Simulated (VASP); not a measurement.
# AlN: dielectric calculation

AlN (2 atoms in the cell), computed with Kohn-Sham DFT of a periodic cell, PBE, VASP PAW PBE potentials, recommended, no spin polarisation (VASP 6.6.1).

The structure derives from a Materials Project entry. It belongs to a series of runs on one base structure; here: grid = ENCUT=350 k=9x9x9 EDIFF=1e-08 PREC=Normal LREAL=False SIGMA=0.01.

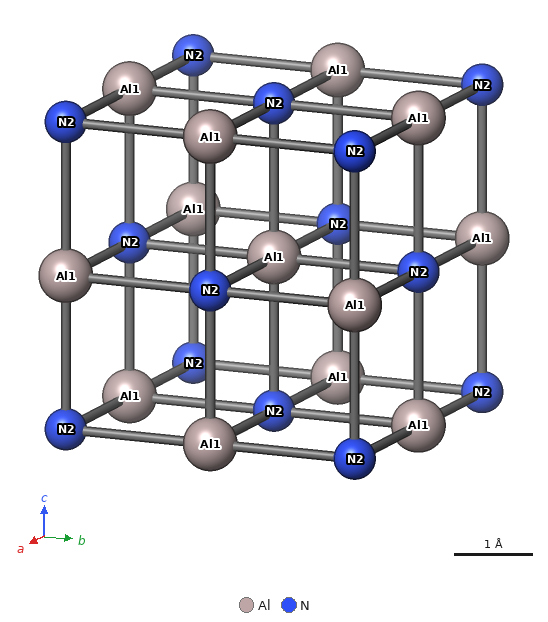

Figure 1. The structure as given in the input (ball-and-stick view of the cell 4 times as large as that of the calculation, set on its symmetry axes, seen slightly off an axis; atoms are numbered from 1 in the order of the input). Near neighbours in the crystal (not all of them lie inside the picture): Al has 6 N at 2.03 Å; N has 6 Al at 2.03 Å.

## INCAR
```
SYSTEM = AlN
  PREC = Normal
  ENCUT = 350
  EDIFF = 1E-8
  ISMEAR = 0
  SIGMA = 0.01
  LREAL = .FALSE.
  LASPH = .TRUE.
  NELM = 100
  ALGO = Normal
  ISIF = 2
  LWAVE = .FALSE.
  LCHARG = .FALSE.
  GGA = PE
  LEPSILON = .TRUE.
```

## KPOINTS
```
regular mesh
0
G
  9 9 9
  0 0 0
```

## POSCAR
```
AlN
1.0
    0.0000000000      2.0345180000      2.0345180000
    2.0345180000      0.0000000000      2.0345180000
    2.0345180000      2.0345180000      0.0000000000
Al N
1 1
Direct
    0.5000000000      0.5000000000      0.5000000000
    0.0000000000      0.0000000000      0.0000000000
```

Run on 1 thread of Intel Xeon @ 2.50GHz (Skylake/Cascade Lake), 64 GiB of memory available, shared host.

Launched with:
```bash
cat potpaw_PBE.64/Al/POTCAR potpaw_PBE.64/N/POTCAR > POTCAR
mpirun -np 1 vasp_std > vasp.out
```

## OSZICAR
```
N       E                     dE             d eps       ncg     rms          rms(c)
DAV:   1     0.174824920545E+00    0.17482E+00   -0.32651E+03   600   0.653E+02
DAV:   2    -0.160604524767E+02   -0.16235E+02   -0.15735E+02   840   0.921E+01
DAV:   3    -0.162049547241E+02   -0.14450E+00   -0.14450E+00   616   0.111E+01
DAV:   4    -0.162052401954E+02   -0.28547E-03   -0.28547E-03   856   0.438E-01
DAV:   5    -0.162052403392E+02   -0.14380E-06   -0.14380E-06   632   0.898E-03    0.736E+00
DAV:   6    -0.145712217836E+02    0.16340E+01   -0.83015E+00   560   0.185E+01    0.289E+00
DAV:   7    -0.145506485547E+02    0.20573E-01   -0.11424E-01   736   0.293E+00    0.184E+00
DAV:   8    -0.145445342394E+02    0.61143E-02   -0.12333E-02   600   0.132E+00    0.245E-01
DAV:   9    -0.145445355379E+02   -0.12985E-05   -0.24807E-04   768   0.114E-01    0.142E-01
DAV:  10    -0.145445916462E+02   -0.56108E-04   -0.63072E-05   632   0.847E-02    0.255E-02
[... 72 further cycles ...]
RMM:   9    -0.213026848138E+00   -0.77566E-06   -0.79423E-11  1747   0.164E-04    0.640E-06
 Linear response to external field, progress :
  Direction:   3
       N       E                     dE             d eps       ncg     rms          rms(c)
RMM:   1    -0.200401962837E+00   -0.20040E+00   -0.70020E-01  2468   0.249E+00
RMM:   2    -0.202554429072E+00   -0.21525E-02   -0.13980E-03  1908   0.244E-01    0.672E-01
RMM:   3    -0.200272142041E+00    0.22823E-02   -0.22470E-03  1901   0.397E-01    0.410E-01
RMM:   4    -0.211094008184E+00   -0.10822E-01   -0.32877E-03  1904   0.490E-01    0.608E-02
RMM:   5    -0.212838356217E+00   -0.17443E-02   -0.67423E-05  1926   0.779E-02    0.769E-03
RMM:   6    -0.212970173794E+00   -0.13182E-03   -0.56052E-07  2013   0.849E-03    0.348E-03
RMM:   7    -0.213024269757E+00   -0.54096E-04   -0.15965E-07  2001   0.447E-03    0.215E-04
RMM:   8    -0.213026758505E+00   -0.24887E-05   -0.33794E-10  1989   0.251E-04    0.105E-04
RMM:   9    -0.213027535701E+00   -0.77720E-06    0.10935E-09  1724   0.164E-04    0.640E-06
```

## Parts of OUTCAR
```
SYSTEM = AlN
   PREC = Normal
   ENCUT = 350
   EDIFF = 1E-8
   ISMEAR = 0
   LREAL = .FALSE.
   LASPH = .TRUE.
   NELM = 100
   ISIF = 2
   GGA = PE
   LEPSILON = .TRUE.

 Found     35 irreducible k-points:

 Following reciprocal coordinates:
            Coordinates               Weight
  0.000000  0.000000  0.000000      1.000000
  0.111111  0.000000  0.000000      8.000000
  0.222222  0.000000  0.000000      8.000000
  0.333333  0.000000  0.000000      8.000000
  0.444444  0.000000  0.000000      8.000000
  0.111111  0.111111  0.000000      6.000000
   k-points           NKPTS =     35   k-points in BZ     NKDIM =     35   number of bands    NBANDS=      8
   number of dos      NEDOS =    301   number of ions     NIONS =      2
   total plane-waves  NPLWV =   2744
   dimension x,y,z NGX =    14 NGY =   14 NGZ =   14
   dimension x,y,z NGXF=    28 NGYF=   28 NGZF=   28
   ions per type =               1   1
   NGX,Y,Z   is equivalent  to a cutoff of   8.09,  8.09,  8.09 a.u.
   NGXF,Y,Z  is equivalent  to a cutoff of  16.18, 16.18, 16.18 a.u.
 SYSTEM =  AlN
   PREC   = normal    normal or accurate (medium, high low for compatibility)
   ISTART =      0    job   : 0-new  1-cont  2-samecut
   ICHARG =      2    charge: 1-file 2-atom 10-const
   ISPIN  =      1    spin polarized calculation?
   LNONCOLLINEAR =      F non collinear calculations
   LSORBIT =      F    spin-orbit coupling
   LASPH  =      T    aspherical Exc in radial PAW
   ENCUT  =  350.0 eV  25.72 Ry    5.07 a.u.   4.39  4.39  4.39*2*pi/ulx,y,z
   NELM   =    100;   NELMIN=  2; NELMDL= -5     # of ELM steps
   EDIFF  = 0.1E-07   stopping-criterion for ELM
   LREAL  =      F    real-space projection
   EDIFFG = 0.1E-06   stopping-criterion for IOM
   NSW    =      0    number of steps for IOM
   IBRION =     -1    ionic relax: 0-MD 1-quasi-New 2-CG
   NFREE  =      0    steps in history (QN), initial steepest desc. (CG)
   ISIF   =      2    stress and relaxation
   ISYM   =      2    0-nonsym 1-usesym 2-fastsym
   POTIM  = 0.5000    time-step for ionic-motion
   TEBEG  =    0.0;   TEEND  =   0.0 temperature during run
   PSTRESS=    0.0 pullay stress
   NELECT =       8.0000    total number of electrons
   NUPDOWN=      -1.0000    fix difference up-down
   EMIN   =  10.00;   EMAX   =-10.00  energy-range for DOS
   EFERMI =   0.00;   METHOD = LEGACY
   ISMEAR =     0;   SIGMA  =   0.01  broadening in eV -4-tet -1-fermi 0-gaus
   EFERMI_NEDOS =   21; number of points for ismear=-14 and -15
   IALGO  =     38    algorithm
   IMIX   =      4    mixing-type and parameters
     AMIX     =   0.40;   BMIX     =  1.00
     AMIX_MAG =   1.60;   BMIX_MAG =  1.00
  volume/ion in A,a.u.               =       8.42        56.83
  Fermi-wavevector in a.u.,A,eV,Ry     =   1.277321  2.413786 22.198561  1.631548
  Thomas-Fermi vector in A             =   2.409927
   LORBIT       =      0    0 simple, 1 ext, 2 COOP (PROOUT), +10 PAW based schemes
   GGA     = PE    functional components
   LHFCALC =     F    Hartree Fock is set to
   AEXX    =    0.0000 exact exchange contribution
   IVDW    =     0    specifies the selected vdW correction
   LEPSILON=     T    determine dielectric tensor
   LRPA    =     F    only Hartree local field effects (RPA)
 non-spin polarized calculation
 Gauss-broadening in eV      SIGMA  =   0.01
  energy-cutoff  :      350.00
  volume of cell :       16.84
 maximum number of plane-waves:       265
   NGX =  9   NGY =  9   NGZ =  9

--------------------------------------- Ionic step        1  -------------------------------------------

 number of electron       7.9999998 magnetization

 E-fermi :   9.8451     XC(G=0): -12.1998     alpha+bet :-19.7322

 val. band max:        9.7302324240   @ k =   0.0000   0.0000   0.0000
 cond. band min:      14.3333977917   @ k =   0.4444   0.4444   0.0000
 fundamental gap:      4.6031653678
 Fermi energy:         9.8451425158

 k-point     1 :       0.0000    0.0000    0.0000
  band No.  band energies     occupation
      1      -7.6848      2.00000
      2       9.7292      2.00000
      3       9.7302      2.00000
      4       9.7302      2.00000
      5      15.0937      0.00000
      6      21.8335      0.00000
      7      21.8335      0.00000
      8      21.8335      0.00000

 k-point     2 :       0.1111    0.0000    0.0000
  band No.  band energies     occupation
      1      -7.4372      2.00000
      2       8.4922      2.00000
      3       9.5801      2.00000
      4       9.5810      2.00000
      5      15.8511      0.00000
      6      20.8059      0.00000
      7      22.1738      0.00000
      8      22.1738      0.00000

 k-point     3 :       0.2222    0.0000    0.0000
  band No.  band energies     occupation
      1      -6.7227      2.00000
      2       6.0634      2.00000
      3       9.2434      2.00000
      4       9.2443      2.00000
      5      16.4585      0.00000
      6      20.5280      0.00000
      7      22.1225      0.00000
      8      22.1226      0.00000

 k-point     4 :       0.3333    0.0000    0.0000
  band No.  band energies     occupation
      1      -5.6684      2.00000
      2       3.5735      2.00000
      3       8.9081      2.00000
      4       8.9089      2.00000
      5      16.0970      0.00000
      6      21.2193      0.00000
      7      21.2193      0.00000
      8      21.7154      0.00000

 k-point     5 :       0.4444    0.0000    0.0000
  band No.  band energies     occupation
      1      -4.6828      2.00000
      2       1.8080      2.00000
      3       8.7088      2.00000
      4       8.7095      2.00000
      5      15.7666      0.00000
      6      20.6425      0.00000
      7      20.6425      0.00000
      8      22.6961      0.00000

 k-point     6 :       0.1111    0.1111    0.0000
  band No.  band energies     occupation
      1      -7.3552      2.00000
      2       8.5843      2.00000
      3       9.2929      2.00000
      4       9.2935      2.00000
      5      16.1773      0.00000
      6      20.0587      0.00000
      7      22.5483      0.00000
      8      22.5484      0.00000

 [... further k-points ...]

  FORCE on cell =-STRESS in cart. coord.  units (eV):
  Direction    XX          YY          ZZ          XY          YZ          ZX
  --------------------------------------------------------------------------------------
  -------------------------------------------------------------------------------------
  Total       -1.1619015     -1.1619015     -1.1619015     -0.0000000     -0.0000000     -0.0000000
  in kB     -110.5262165   -110.5262165   -110.5262165     -0.0000000     -0.0000000     -0.0000000
  external PRESSURE =    -110.5262165 kB  Pullay stress =       0.0000000 kB

 VOLUME and BASIS-vectors are now :
 -----------------------------------------------------------------------------
  energy-cutoff  :      350.00
  volume of cell :       16.84
      direct lattice vectors                 reciprocal lattice vectors
     0.000000000  2.034518000  2.034518000    -0.245758455  0.245758455  0.245758455
     2.034518000  0.000000000  2.034518000     0.245758455 -0.245758455  0.245758455
     2.034518000  2.034518000  0.000000000     0.245758455  0.245758455 -0.245758455

 POSITION                                       TOTAL-FORCE (eV/Angst)
 -----------------------------------------------------------------------------------
      2.03452      2.03452      2.03452         0.000000      0.000000      0.000000
      0.00000      0.00000      0.00000         0.000000     -0.000000     -0.000000
 -----------------------------------------------------------------------------------
    total drift:                               -0.000000      0.000000      0.000000

  FREE ENERGIE OF THE ION-ELECTRON SYSTEM (eV)
  ---------------------------------------------------
  free  energy   TOTEN  =       -14.5445903010 eV

  energy  without entropy=      -14.5445903010  energy(sigma->0) =      -14.54459030

 HEAD OF MICROSCOPIC STATIC DIELECTRIC TENSOR (INDEPENDENT PARTICLE, excluding Hartree and local field effects)
 ------------------------------------------------------
           5.352650     0.000000     0.000000
           0.000000     5.352650    -0.000000
          -0.000000     0.000000     5.352650
 ------------------------------------------------------

 Free energy of the ion-electron system (eV)
  ---------------------------------------------------
  ---------------------------------------------------
  free energy    TOTEN  =        -0.21301649 eV

  energy without entropy =       -0.21301649

------------------------ aborting loop because EDIFF is reached ----------------------------------------

--------------------------------------- Ionic step        2  -------------------------------------------

------------------------ aborting loop because EDIFF is reached ----------------------------------------

--------------------------------------- Ionic step        3  -------------------------------------------

 Free energy of the ion-electron system (eV)
  ---------------------------------------------------
  ---------------------------------------------------
  free energy    TOTEN  =        -0.21302754 eV

  energy without entropy =       -0.21302754

------------------------ aborting loop because EDIFF is reached ----------------------------------------

 PIEZOELECTRIC TENSOR FIELD DIRECTION 3  (e Angst)
 -----------------------------------------------------------------------------
     0.00013  0.00000 -0.00000           ( -0.00001  0.00000 -0.00000)
     0.00000  0.00013 -0.00000           (  0.00000 -0.00001  0.00000)
    -0.00000  0.00000 -0.00053           ( -0.00000  0.00000 -0.00001)

 PIEZOELECTRIC TENSOR FIELD DIRECTION 3  (C/m^2)
 -----------------------------------------------------------------------------
     0.00013  0.00000 -0.00000
     0.00000  0.00013 -0.00000
    -0.00000  0.00000 -0.00051

 MACROSCOPIC STATIC DIELECTRIC TENSOR (including local field effects in DFT)
 ------------------------------------------------------
           5.207840     0.000000    -0.000000
           0.000000     5.207840    -0.000000
           0.000000     0.000000     5.207840
 ------------------------------------------------------

 PIEZOELECTRIC TENSOR (including local field effects)  for field in x, y, z        (e  Angst)
          XX          YY          ZZ          XY          YZ          ZX
  --------------------------------------------------------------------------------
  x     0.00000     0.00000     0.00000     0.00000     0.00000     0.00000
  y     0.00000     0.00000     0.00000     0.00000     0.00000     0.00000
  z     0.00000     0.00000     0.00000     0.00000     0.00000     0.00000

 PIEZOELECTRIC TENSOR (including local field effects)  for field in x, y, z        (C/m^2)
          XX          YY          ZZ          XY          YZ          ZX
  --------------------------------------------------------------------------------
  x     0.00000     0.00000     0.00000     0.00000     0.00000     0.00000
  y     0.00000     0.00000     0.00000     0.00000     0.00000     0.00000
  z     0.00000     0.00000     0.00000     0.00000     0.00000     0.00000

 BORN EFFECTIVE CHARGES (including local field effects) (in |e|, cummulative output)
 ---------------------------------------------------------------------------------
 ion    1
    1     2.97046    -0.00000     0.00000
    2     0.00000     2.97046     0.00000
    3     0.00000     0.00000     2.97046
 ion    2
    1    -2.97046     0.00000     0.00000
    2    -0.00000    -2.97046     0.00000
    3     0.00000     0.00000    -2.97046
```

## CONTCAR
```
AlN
   1.00000000000000
     0.0000000000000000    2.0345179999999998    2.0345179999999998
     2.0345179999999998    0.0000000000000000    2.0345179999999998
     2.0345179999999998    2.0345179999999998    0.0000000000000000
  Al              N
     1     1
Direct
     0.5000000000000000    0.5000000000000000    0.5000000000000000
     0.0000000000000000    0.0000000000000000    0.0000000000000000

  0.00000000E+00  0.00000000E+00  0.00000000E+00
  0.00000000E+00  0.00000000E+00  0.00000000E+00
```

## Results in brief

```json
{"quantity": "outcome", "value": "converged"}
{"quantity": "space group (tolerance 0.01 Å)", "value": "Fm-3m (225)"}
{"quantity": "electrons treated", "value": "8"}
{"quantity": "Fermi energy of the self-consistent step", "value": "9.845 eV"}
{"quantity": "gap on the k-point mesh", "value": "4.60 eV"}
{"quantity": "ε∞ (xx, yy, zz)", "value": "5.21, 5.21, 5.21"}
{"quantity": "wall time", "value": "15 s"}
{"quantity": "peak memory", "value": "0.12 GiB"}
```

## Remarks

Settings chosen away from the usual ones: grid = ENCUT=350 k=9x9x9 EDIFF=1e-08 PREC=Normal LREAL=False SIGMA=0.01. The settings depart from the standard set-up of this series, which can bear on the numbers.
